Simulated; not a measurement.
## Quasiparticle gap of SnTe (puckered monolayer (GeS type))

Aim: the quasiparticle gap of SnTe (puckered monolayer (GeS type)), starting from HSE06.

Main program and level: unnamed code; HSE06, then G0W0 on it, plane waves, PAW.

**The experiments to reproduce.**

- Gap 1.67 eV: quasiparticle gap from dI/dV band edges; scanning tunneling spectroscopy; 1.8 K; monolayer (MBE-grown SnTe perimeter of SnTe/PbTe lateral heterostructure) on graphene on 6H-SiC(0001) (“Vortex‐Oriented Ferroelectric Domains in SnTe/PbTe Monolayer Lateral Heterostructures”, 2021, pmc:11469125).

Most raw output is cut from this account.

In doubt: masses and optical values from hybrid runs of this build are listed as unsure (step 3), which bears on the screening that GW takes from such a start.

### 1. The structure

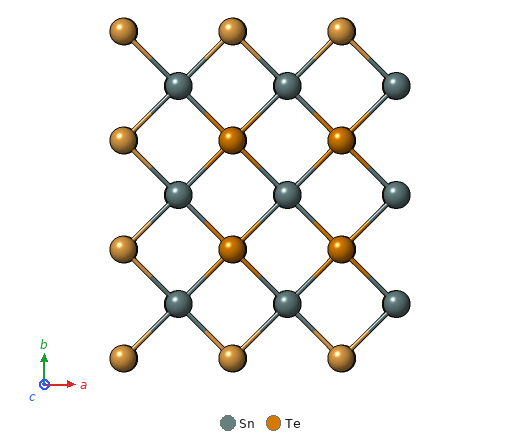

The cell as given, from above (tin teal, tellurium orange). 2×2×1 cells are drawn. Some periodic images of atoms are drawn too.

The cell holds 4 atoms: 2 Sn and 2 Te. Cell: a = 4.559 Å, b = 4.562 Å, c = 29.500 Å, α = 90.0°, β = 90.0°, γ = 90.0°. Vacuum lies along c.

The structure was relaxed with PBE. The runs that relaxed it are not among those shown. Spin-orbit coupling is left out unless a step names it. The default PAW set here is soft_2. Its files were made with PBE. The Coulomb interaction is cut off across the vacuum.

### 2. The starting point: HSE06

HSE06 mixes in a quarter of exact exchange at short range. Exchange couples all pairs of k points, which makes a full band path dear, so levels are read on the mesh and at chosen points.

This step: DFT, HSE06, plane waves, PAW.

The input, input.yaml:

```yaml
crystal:
  lattice:
    - [4.5594486497, 0.0, 0.0]
    - [0.0, 4.5616783254, 0.0]
    - [0.0, 0.0, 29.5]
  atoms:
    - { symbol: Sn, position: [0.0553144511, 0.0, 0.5452180727] }
    - { symbol: Te, position: [0.5446855489, 0.5, 0.5535172982] }
    - { symbol: Sn, position: [0.5553144511, 0.5, 0.4547819273] }
    - { symbol: Te, position: [0.0446855489, 0.0, 0.4464827018] }
  periodic: [true, true, false]
kpoints:
  mp_grid: { grid: [4, 4, 1] }
  band_path:
    path:
      - [0.0, 0.0, 0.0]
      - [0.5, 0.0, 0.0]
      - [0.5, 0.5, 0.0]
      - [0.0, 0.5, 0.0]
      - [0.4, 0.0, 0.0]
    npoints: 1
hamiltonian:
  xc: hse06
scf:
  occupations: { method: fixed }
  n_extra_bands: 5
  convergence: { dr2_threshold: 1.0e-10 }
output:
  eigenvalues: true
```

On the command line:

```console
dft run input.yaml --threads 3 --pin off --max-ram 92160MiB --backend cuda --events-out ev --progress --plain --runs-dir out --devices 1 --max-vram 13GiB
```

It took 28 s on 1 × NVIDIA H100 80GB HBM3 (shared by 6 runs) with 3 threads of AMD EPYC 7R13 (Zen 3), shared host; peak memory 1.7 GiB.

This step gave:

```yaml
gap: 1.030 eV
valence_top_at: k = (0.400, 0.000, 0.000)
conduction_bottom_at: k = (0.400, 0.000, 0.000)
least_direct_gap: 1.030 eV
cell_height: 29.5 Å
thickness_between_outer_atoms: 3.158 Å
ionisation_potential_top_face: 4.333 eV
electron_affinity_top_face: 3.304 eV
exact_exchange_fraction: 0.25
```

The gap is direct, at (0.400, 0.000, 0.000).

### 3. One-shot GW

Now the one-shot GW correction: screening in the RPA, then the self-energy of the levels asked for.

This step: G0W0 on HSE06, plane waves, PAW.

input.yaml, the sections that differ from step 2:

```yaml
kpoints:
  mp_grid: { grid: [6, 6, 1] }
scf:
  occupations: { method: fixed }
gw:
  n_empty_bands: 747
  ecut_chi: 66.0
  qp_bands: [v2, c2]
  qp_kpoints: band_edges
  screening: { model: contour_deformation }
# crystal, hamiltonian: as in step 2
# output: removed
```

Elapsed: 6.9 min, on 1 × NVIDIA H100 80GB HBM3 (shared by 6 runs) with 3 threads; peak memory 7.3 GiB.

This step gave:

```
bands summed                                 : 777
plane waves in the screening matrix          : 731
q-points in the mesh                         : 36
G0W0 gap on the mesh                         : 1.756 eV
k of the valence top                         : 0.3333, 0, 0
k of the conduction bottom                   : 0.3333, 0.1667, 0
starting gap on the mesh                     : 1.559 eV
Z at the valence top                         : 0.7324
Z at the conduction bottom                   : 0.7358
least direct G0W0 gap on the computed points : 1.883 eV
```

The gap on the mesh goes from 1.56 eV to 1.76 eV, a correction of +0.20 eV. Between the two edge states, bare exchange in place of the xc potential would open the gap by 3.44 eV, and correlation takes back 3.24 eV. The start differs from the 1.03 eV found before because this mesh misses an edge.

Limits: finite bands, cutoff and mesh; coarse mesh for a sheet; no spin-orbit coupling. v1 is the top filled band, c1 the lowest empty one. Levels before and after the correction, in eV, zero at the valence-band top of each column:

|  | conduction bottom | valence top |
| --- | --- | --- |
| HSE06 | 1.56 | 0.00 |
| G0W0 | 1.76 | 0.00 |

```csv
,level,occupation,energy (eV)
HSE06,(0.333 0 0) v2,2,-1.120
HSE06,(0.333 0 0) v1,2,0.000
HSE06,(0.333 0 0) c1,0,1.697
HSE06,(0.333 0 0) c2,0,1.876
HSE06,(0.333 0.167 0) v2,2,-1.087
HSE06,(0.333 0.167 0) v1,2,-0.263
HSE06,(0.333 0.167 0) c1,0,1.559
HSE06,(0.333 0.167 0) c2,0,2.316
G0W0,(0.333 0 0) v2,2,-1.147
G0W0,(0.333 0 0) v1,2,0.000
G0W0,(0.333 0 0) c1,0,1.883
G0W0,(0.333 0 0) c2,0,2.057
G0W0,(0.333 0.167 0) v2,2,-1.111
G0W0,(0.333 0.167 0) v1,2,-0.256
G0W0,(0.333 0.167 0) c1,0,1.756
G0W0,(0.333 0.167 0) c2,0,2.425
```

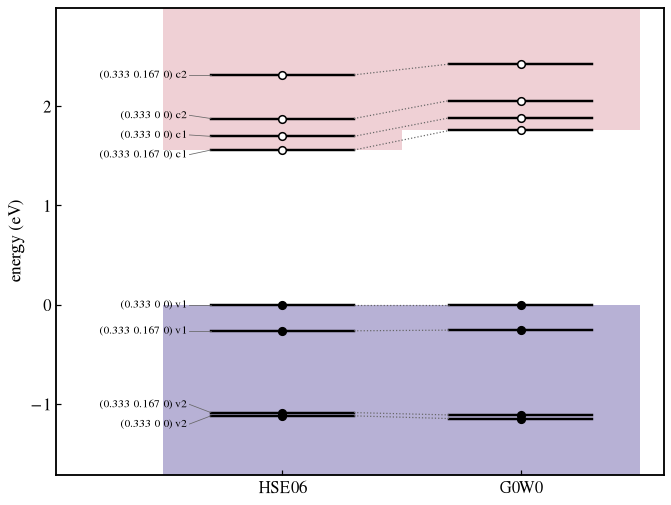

Levels before and after the correction. Shaded: valence and conduction bands. Filled marks are occupied levels, open marks empty ones.

How the two edges are built up, in eV (the quasiparticle level is the starting level plus Σx plus Σc less Vxc):

| run | edge | start | Σx | Σc | Vxc | Z | QP |
| --- | --- | --- | --- | --- | --- | --- | --- |
| G0W0 | valence top | -4.61 | -14.27 | 0.25 | -13.95 | 0.73 | -4.68 |
| G0W0 | conduction bottom | -3.05 | -8.21 | -2.99 | -11.33 | 0.74 | -2.92 |

For a hybrid start, Vxc holds its share of exact exchange.

### 4. Results

```
HSE06 gap            : 1.03 eV, direct
G0W0 gap on the mesh : 1.76 eV, from k = (0.333, 0.000, 0.000) to k = (0.333, 0.167, 0.000)
GW settings          : 6×6×1 mesh, 747 empty bands, screening to 66 eV
known limits         : not at the basis limit; coarse mesh for a sheet; no spin-orbit coupling
```

**Reading.** The starting gap on the GW mesh lies 0.53 eV above that of the first step, which used other files or more points, so the gap over the zone is lower by roughly that much. The correction moves the gap on the mesh from 1.56 eV to 1.76 eV (+0.20 eV): the valence edge shifts by −0.07 eV and the conduction edge by +0.13 eV on the run's own scale; in a sheet such absolute shifts are far from their band limit. Z is 0.73 and 0.74 at the edges, as usual for well-defined quasiparticles. The GW step took 6.9 min, about 15 times the 28 s of the HSE06 step. Bands and cutoff are finite, so the gap is not at the basis limit. The miss can reach some tenths of an eV and take either sign; the mesh is an error of its own. Against experiment, by G0W0@HSE06: the gap of 1.76 eV lies +0.09 eV from the measured 1.67 eV (electronic, 1.8 K, on graphene on 6H-SiC(0001), 2021). The computed sheet is free-standing; a substrate or cover screens it further and lowers both gap and binding, while the exciton line moves little. The calculation has static nuclei and no excitons; a measured gap holds zero-point and thermal motion, which mostly lowers it. With atoms this heavy the missing spin-orbit coupling can matter too. The mesh in the plane is coarse for a sheet; gap and any exciton binding can still move on denser ones.

[Paths, hosts, dates, memory and timing lines, banners, echoed tables and standing remarks are left out of the program output.]

[Logs are printed without paths, hosts, clocks, repeated set-up lines and the standing remarks that a program may print on its own settings, such as how far it seeks lower states.]

[Runs of the session that timed out or met a known fault of the program may be left out.]

[Cells called generated may have been cut or substituted from an entry of the Crystallography Open Database or the Materials Project.]

[Hosts, paths, dates, database ids (printed as entryN), source tags and the programs' standing remarks are cut or masked in the printed files.]
